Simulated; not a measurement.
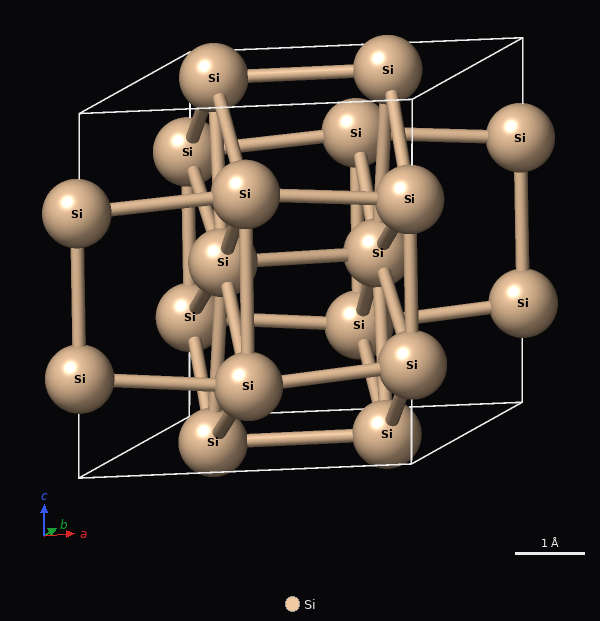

Figure 1. The input geometry (ball-and-stick view of the cell of the calculation, set on other vectors, seen slightly off an axis). An atom can appear more than once, as a periodic image.

## Run report: Si, single-point calculation

The run: single-point calculation of Si (8 atoms in the cell). Method and program: DFT r2SCAN, scalar-relativistic, plane waves, PAW, no spin polarisation.

The structure derives from a Materials Project entry. It belongs to a series of runs on one base structure; here: all atoms moved at random, sigma 0.05 A a component, cell strained at random, sigma 0.01. Figures and captions count atoms from 1; the log counts them from 0 in places.

## Input file
```yaml
crystal:
  lattice:
    - [4.5949040247, -2.4791298907, 0.0172716938]
    - [4.5849266019, 2.4604206004, -0.0155355184]
    - [0.0010134763, -0.0359110652, 5.4151777928]
  atoms:
    - { symbol: Si, position: [0.4873230274, 0.5031378457, 0.7667124609] }
    - { symbol: Si, position: [0.5017670218, 0.5021261111, 0.2420249142] }
    - { symbol: Si, position: [0.0081556197, 0.9949235463, 0.2746208184] }
    - { symbol: Si, position: [1.0005814315, 0.0085358599, 0.7297767014] }
    - { symbol: Si, position: [0.7160169194, 0.7302491893, 0.4949030264] }
    - { symbol: Si, position: [0.2226598858, 0.2253714496, -0.0145888395] }
    - { symbol: Si, position: [0.2855570236, 0.2669784383, 0.5036695616] }
    - { symbol: Si, position: [0.7779390709, 0.7686775598, 0.0028813565] }
basis:
  ecutwfc: 500
kpoints:
  mp_grid: { grid: [8, 8, 6] }
hamiltonian:
  xc: r2scan
scf:
  occupations: { method: gaussian, width: 0.15 }
output:
  forces: true
  stress: true
  eigenvalues: true
  write_density: true
  write_potential: true
  elf: true
  volumetric_format: npy
```

Hardware: 2 threads of Intel Xeon (Granite Rapids), 32 GiB of memory available, shared host.

Run as:
```bash
dft run input.yaml --threads 2 --pin off --max-ram 5120MiB --backend cpu --events-out ev --progress --plain --runs-dir out
```

## What the program printed
```
Engine: dft, x86_64-unknown-linux-gnu
Pseudopotentials: kind: paw
Pseudopotential: Si, paw, valence charge 4, recommended cutoff 500 eV (meta_gga), Si.paw
Functional definition: r2SCAN
  parameter k0 = 0.174
  parameter k1 = 0.065
  parameter a1 = 4.9479
  exchange = r2scan_x(k0 = k0, k1 = k1, a1 = a1)
  correlation = r2scan_c
Crystal: 8 atoms, lattice volume = 122.768 Å³
Basis set: ecut = 500 eV, 3113 PW (Γ), exchange–correlation on 160×160×160 points (64 copies of the dense FFT grid, shifted against one another)
Bands: 24, of which v1, the nominal top of the filled ones, is band 16 counted from 1 (15 counted from 0)
Symmetry: 1 space group operations
Space group: P1 (ITA 1), of the structure as read, at distance tolerance 5.0e-5 Å
k-points: 196 of 384 (time reversal used)
Non-local potential: Si, projectors of the file, l = 0: 2, l = 1: 2, l = 2: 2
PAW form: soft (Blöchl's): semilocal exchange-correlation on the pseudo side does not see the compensation charge
PAW frozen core: Si, regenerated for the run's functional (the file was generated under x = pbe(κ = 0.804, μ = 0.2195149727645171), c = pbe(β = 0.06672455060314922))
PAW one-centre angular grid: Si, 302 points (default); XC on 160 Gauss nodes
Initial density: superposition of atomic densities (neutral atoms: chi_scale 0, normalization atom), corrected by the library's trained network
Initial wavefunctions: pseudopotential atomic-orbital guess
Functional: x = r2scan, c = r2scan; τ floored in thin density (d = 2e-4 eV/Å³)
SCF iter   1: F=—  HF=-5108.782588 eV  |F-HF|=—  |Δ(HF+E_count)|=         —  Δρ=4.50e-3  dr2=1.74e-2  dr2_τ=3.79e-2  ethr=1.77e-3  ⟨swp⟩=7.9  Hψ=28866  notcnv=0
preconditioner: auto → Kerker (q_TF=auto, 2.181 Å⁻¹)  [metal: Δε(μ)=0.012 eV  Ē_g=8.450 eV  σ=0.150 eV  W_gap=0.05  n_scr=20 (ndim 8)  ℏωp=19.0 eV  f_vac=0.000  D(μ)=2.59/eV (n_scr^D=20)]
SCF iter   2: F=—  HF=-5108.962320 eV  |F-HF|=—  |Δ(HF+E_count)|=   1.80e-1  Δρ=3.36e-3  dr2=9.04e-3  dr2_τ=3.61e-5  ethr=5.42e-5  ⟨swp⟩=2.0  Hψ=10559  notcnv=0  defer=412
SCF iter   3: F=—  HF=-5108.967563 eV  |F-HF|=—  |Δ(HF+E_count)|=   5.24e-3  Δρ=1.94e-4  dr2=3.50e-5  dr2_τ=1.46e-5  ethr=2.83e-5  ⟨swp⟩=2.0  Hψ=7410  notcnv=0  defer=412
SCF iter   4: F=—  HF=-5108.967802 eV  |F-HF|=—  |Δ(HF+E_count)|=   2.39e-4  Δρ=7.10e-5  dr2=5.48e-6  dr2_τ=5.86e-8  ethr=1.09e-7  ⟨swp⟩=2.0  Hψ=7485  notcnv=0  defer=412
SCF iter   5: F=—  HF=-5108.967808 eV  |F-HF|=—  |Δ(HF+E_count)|=   6.30e-6  Δρ=1.04e-5  dr2=1.11e-7  dr2_τ=2.04e-9  ethr=1.71e-8  ⟨swp⟩=2.0  Hψ=7449  notcnv=0  defer=412
SCF iter   6: F=-5108.967808 eV  HF=-5108.967808 eV  |F-HF|=8.44e-9  |Δ(HF+E_count)|=   1.10e-7  Δρ=2.99e-6  dr2=1.03e-8  dr2_τ=8.84e-11  ethr=3.13e-10  ⟨swp⟩=13.2  Hψ=34638  notcnv=0
SCF 1 converged in 6 iterations: F = -5108.967808 eV  dr2 = 1.03e-8
  greatest PAW one-centre occupation: 0.665 electrons in one spin orbital (limit 2), on the Si atom at site 7 (counted from 0), in its partial waves of l = 0
```

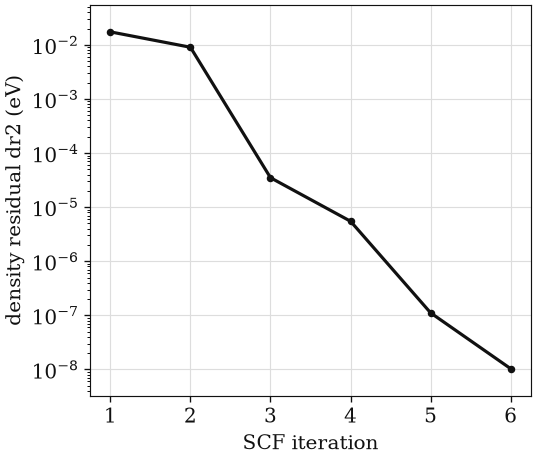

Figure 2. Convergence of the self-consistent field: density residual dr2 against the SCF iteration. The residual falls at every step.

```
SCF converged after 6 iterations
Free energy (F): -5108.967808 eV
Harris-Foulkes:  -5108.967808 eV  (|F-HF|=8.44e-9)
Internal energy: -5108.939055 eV  (E = F + TS)
E sigma→0 (E₀):  -5108.953432 eV
Entropy (-TS):   -0.028753 eV (-3.594 meV/atom)
Fermi energy:    9.623952 eV
--- Per-component energies (eV) ---
  E_band       = 124.543023
  E_kinetic    = 328.111283
  E_local      = -15.751836  (includes V_loc(G=0)·N_el)
  E_nonlocal   = 195.961567
  E_hartree    = 10.776079
  E_xc         = -415.482268
  E_vxc        = -404.797756  (∫ρ·V_xc dr)
  E_paw        = -4153.213917  (= ΣΔE_a)
  E_vpaw       = -17.267828  (= ΣTr[D̂ρ^β])
  E_aug_tail   = 0.000038  (compensation charges beyond the density's cutoff)
  E_vtau       = 16.735621  (kinetic-family band-sum trace: ∫τ·v_τ [+ j·A + Jᵃ·Aᵃ] dr)
  E_ewald      = -1058.728537
  E_core_change = -0.611464  (= ΣΔE_core)
  E_smearing   = -0.028753  (= −TS)
  E_closure    = 0.000000  (closes the sum)
  Σ components = -5108.967808   (vs F -5108.967808, Δ=0.00e0)
--- Forces (eV/Å), atoms counted from 1 ---
  atom   1  Si     0.18907560    -0.20174416     0.45672815
  atom   2  Si    -0.11943803    -0.14463091    -0.53136232
  atom   3  Si    -0.06059044     0.23631395    -0.08705234
  atom   4  Si    -0.34118288     0.04311895    -0.02212836
  atom   5  Si     0.26417747    -0.37115971     0.11074463
  atom   6  Si     0.18969513    -0.10199906     0.26881847
  atom   7  Si    -0.23422639     0.37735282    -0.15396256
  atom   8  Si     0.11248702     0.16275352    -0.04178688
  max |Σ_I F_I| component: 5.40e-6 eV/Å
--- Stress (GPa, compression-positive) ---
        0.970288       0.269246       0.715969
        0.269246      -1.124284       1.214596
        0.715969       1.214596      -1.746879
  P = ⅓ Tr σ = -0.6336 GPa (-6.336 kbar)
--- Band table (eV; the first three rows and the last of 196) ---
  k-point 0: bands = ["-4.8528", "0.1449", "0.3072", "1.8758", "2.0019", "2.2524", "2.6874", "3.9198", "4.2572", "6.5366", "6.8149", "6.8393", "7.1170", "7.2669", "7.3875", "7.4968", "7.6248", "7.8634", "7.9127", "11.2697", "11.6544", "14.4183", "15.4982", "15.9389"]
  k-point 1: bands = ["-4.7093", "-1.2890", "1.8087", "2.0105", "2.2236", "2.4422", "2.8160", "4.0468", "4.3862", "5.4416", "5.5939", "5.7892", "6.2323", "6.7422", "7.0412", "8.6861", "8.7337", "9.1906", "9.5030", "11.9721", "12.1632", "12.4030", "15.6203", "16.3289"]
  k-point 2: bands = ["-4.2813", "-2.5511", "2.3917", "2.4688", "2.7319", "3.1639", "3.5070", "4.2606", "4.4206", "4.6319", "4.7919", "4.9847", "5.0467", "5.8804", "6.1919", "9.0515", "10.5892", "11.0438", "11.1600", "11.4889", "13.5783", "13.9413", "14.8157", "15.3666"]
  k-point 195: bands = ["-2.0731", "-1.7675", "-1.7183", "-1.5187", "1.5102", "1.7616", "3.5183", "3.7105", "7.7242", "7.8184", "7.9411", "8.1347", "8.2333", "8.3541", "8.5109", "8.5575", "8.9732", "9.2741", "11.6997", "11.7412", "11.9578", "12.2202", "12.4329", "12.7231"]
```

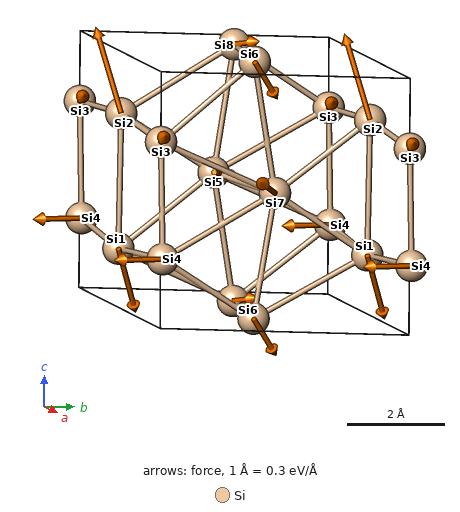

Figure 3. Forces on the atoms as orange arrows (ball-and-stick view of the cell of the calculation, set on other vectors, seen slightly off an axis; atoms are numbered from 1 in the order of the input). The largest act on Si2 (0.56 eV/Å); Si1 (0.53 eV/Å); Si5, Si7 (0.47 eV/Å); Si4, Si6 (0.34 eV/Å), among others. The geometry is not a stationary point of this energy.

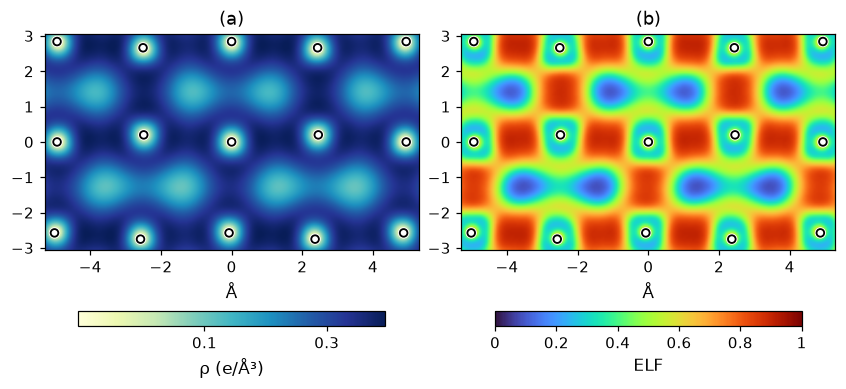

Figure 4. (a) valence charge density (pseudo); (b) electron localisation function on the (010) plane of the conventional cell. Circles mark the nuclei in the plane (Si). Atoms in the plane: Si. Si–Si (2.46 Å): the density is about 0.47 e/Å³ at the midpoint, a local maximum along the line; the ELF peaks at about 0.90 between the atoms (a covalent bond). Si–Si (2.58 Å): ρ is about 0.39 e/Å³ halfway, a local maximum along the line; the ELF peaks at about 0.85 between the atoms, which marks localised, shared-pair bonding. Away from the nuclei the density in this plane falls to 0.1 e/Å³ at its lowest. Core electrons are frozen (PAW), so the fields are smoothed inside the atomic spheres.

## Results in brief

```json
{"quantity": "outcome", "value": "converged"}
{"quantity": "space group (tolerance 0.01 Å)", "value": "P1 (1)"}
{"quantity": "electrons treated", "value": "32"}
{"quantity": "free energy", "value": "−5108.9678 eV"}
{"quantity": "Fermi energy", "value": "9.624 eV"}
{"quantity": "gap on the k-point mesh", "value": "none (metallic)"}
{"quantity": "pressure", "value": "−0.63 GPa"}
{"quantity": "largest force (length of the vector)", "value": "0.563 eV/Å"}
{"quantity": "wall time", "value": "32 s (CPU time 63 s)"}
{"quantity": "peak memory", "value": "1 GiB"}
```
